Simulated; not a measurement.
**AlN (P6_3mc): calculation of the dielectric tensor and Born charges in Python**

A script is to give a calculation of the dielectric tensor and Born charges; the system is AlN (P6_3mc).

The COD entry's cell or inner coordinates are ideal or old and differ from later refinements, so a difference from it is no clean test against experiment.

Program: the Python package of the program. Level of theory: DFT PBEsol, plane waves, PAW. These are calculated values, not measurements.

**Measured values to compare with.**

“Self-assembly of well-separated AlN nanowires directly on sputtered metallic TiN films”, 2019, arxiv:1910.07391 quotes, for a bulk crystal of AlN at 10 K: band gap 6.034 eV (an exciton energy, a little under the gap).

How close the calculation comes is told below.

### 1 The structure

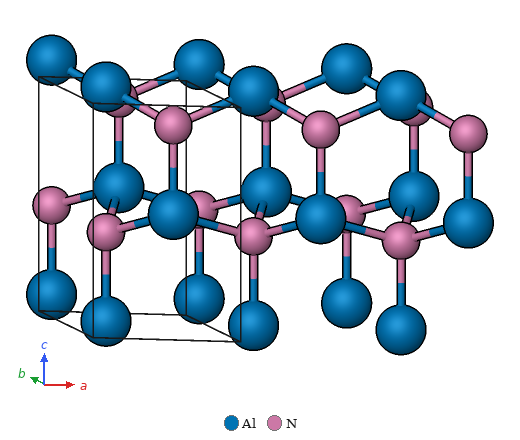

The structure that the script starts from, seen slightly off an axis (aluminium blue, nitrogen pink). 3×2×1 cells are drawn. Atoms on cell faces are repeated.

No structure file is read: the coordinates are typed or built in the script.

### 2 The code

run_eps.py

```python
"""Response of AlN to an electric field."""

import logging
import sys

import dft
import numpy as np

logging.basicConfig(stream=sys.stdout, format="%(levelname)s:%(name)s:%(message)s")
logger = logging.getLogger("aln")
logger.setLevel(logging.INFO)

CUTOFF = 470
FUNCTIONAL = "PBEsol"
K_SPACING = 0.72
OCCUPATIONS = "fixed"


def main() -> None:
    lattice = dft.Lattice.of(
        [3.113, 0.0, 0.0],
        [-1.5565, 2.69593708, 0.0],
        [0.0, 0.0, 4.981],
    )
    sites = [
        ("Al", [1 / 3, 2 / 3, 0.0]),
        ("Al", [2 / 3, 1 / 3, 0.5]),
        ("N", [1 / 3, 2 / 3, 0.38]),
        ("N", [2 / 3, 1 / 3, 0.88]),
    ]
    xtal = dft.Crystal(lattice=lattice)
    for symbol, position in sites:
        xtal = xtal.atom(symbol, position)

    # an insulator: whole occupations
    job = (
        xtal.calculation()
        .basis(CUTOFF, xc_grid=3)
        .functional(FUNCTIONAL)
        .accuracy("low")
        .kpoints(spacing=K_SPACING)
        .occupations(OCCUPATIONS)
        .dielectric()
    )
    out = job.run(threads=1)
    response = out.dielectric
    eps = np.asarray(response.eps_inf)

    logger.info(f"mean eps_inf {np.trace(eps) / 3:.3f}, fraction of exact exchange 1/eps = {3 / np.trace(eps):.3f}")
    print(np.array2string(eps, precision=3, suppress_small=True))
    for index, (site, z) in enumerate(zip(out.lattice.sites, response.zstar_e)):
        print("Born charge tensor of", site.symbol, index)
        print(np.round(z, 3) + 0.0)
    logger.info(f"charge neutrality missed by {response.zstar_sum_residual_pre_e:.4f} e before the sum rule")


if __name__ == "__main__":
    main()
```

### 3 The input behind the calls

The engine receives this input:

```yaml
crystal:
  lattice:
    - [3.113, 0.0, 0.0]
    - [-1.5565, 2.69593708, 0.0]
    - [0.0, 0.0, 4.981]
  atoms:
    - { symbol: Al, position: [0.3333333333333333, 0.6666666666666666, 0.0] }
    - { symbol: Al, position: [0.6666666666666666, 0.3333333333333333, 0.5] }
    - { symbol: "N", position: [0.3333333333333333, 0.6666666666666666, 0.38] }
    - { symbol: "N", position: [0.6666666666666666, 0.3333333333333333, 0.88] }
accuracy: low
basis:
  ecutwfc: 470.0
  xc_grid: 3
kpoints:
  mp_grid:
    kspacing: 0.72
hamiltonian:
  xc: pbesol
scf:
  occupations:
    method: fixed
dielectric: {}
```

### 4 Launch

Run with:

```
> python run_eps.py
```

What it wrote:

```text
INFO:aln:mean eps_inf 4.569, fraction of exact exchange 1/eps = 0.219
[[ 4.499  0.    -0.   ]
 [ 0.     4.499  0.   ]
 [ 0.     0.     4.707]]
Born charge tensor of Al 0
[[2.526 0.    0.   ]
 [0.    2.526 0.   ]
 [0.    0.    2.685]]
Born charge tensor of Al 1
[[2.526 0.    0.   ]
 [0.    2.526 0.   ]
 [0.    0.    2.685]]
Born charge tensor of N 2
[[-2.526  0.     0.   ]
 [ 0.    -2.526  0.   ]
 [ 0.     0.    -2.685]]
Born charge tensor of N 3
[[-2.526  0.     0.   ]
 [ 0.    -2.526  0.   ]
 [ 0.     0.    -2.685]]
INFO:aln:charge neutrality missed by 0.0134 e before the sum rule
```

Wall time 18 s (1 thread of Arm Neoverse V2, shared host); peak memory 0.48 GiB.

Lines on the test bed's own set-up are left out of the output.

### 5 Size and end state of the run

From the engine's report, whether the script printed it or not:

```
                                                                  item        value
                                                     SCF cycles in all           10
                                                       k-points solved           14
                                                           plane waves          977
                                                                 bands           12
                                                     valence electrons           16
                                                      free energy (eV)  -1811.89162
                                                      Fermi level (eV)        7.032
lowest empty less highest filled level on the mesh, by band count (eV)        4.130
```

### 6 Dielectric response

Electronic dielectric tensor:

```
4.499 0.000 0.000
0.000 4.499 0.000
0.000 0.000 4.707
```

```
atom    Z*xx    Z*yy    Z*zz
 Al1   2.526   2.526   2.685
 Al2   2.526   2.526   2.685
  N3  -2.526  -2.526  -2.685
  N4  -2.526  -2.526  -2.685
```

### 7 Summary of results

| quantity | value |
| --- | --- |
| free energy | -1811.8916 eV (-452.9729 eV/atom) |
| gap on the mesh | 4.13 eV |
| electronic dielectric constant | 4.50 to 4.71 |
| largest mean Born charge | +2.58 e on Al |

What this shows: The mean electronic dielectric constant of 4.57 means a refractive index near 2.14 below the gap, with birefringence. The ions' share of the static constant isn't in it. On the mesh the gap is 4.13 eV; the true edges may lie between its points. Measured gap of AlN: 6.034 eV (an exciton energy, a little under the gap; 10 K; quoted in “Self-assembly of well-separated AlN nanowires directly on sputtered metallic TiN films”, 2019, arxiv:1910.07391). This calculation gives 4.13 eV (-31.6 %). 2 values of this kind are on record (6.034 to 6.0343 eV); this one was drawn at random. Semilocal functionals underestimate gaps, which is the main cause of such a shortfall; excitons and temperature, left out, lower measured gaps and so can't explain it. The Fermi level of a run with fixed occupations marks the highest occupied state on its mesh, not mid-gap. The k-point mesh is coarse, and energy and stress weren't tested for convergence. Of the deposited cell: the entry's cell lengths or inner coordinates differ somewhat from later room-temperature determinations. Averages over directions belong to no single polarisation, least of all in layered crystals. Pressure is positive in compression. This is the electronic (clamped-ion) response; a semilocal gap that is too small tends to raise it. The typed mesh is that of the SCF; the response is solved on denser meshes that the run picks.
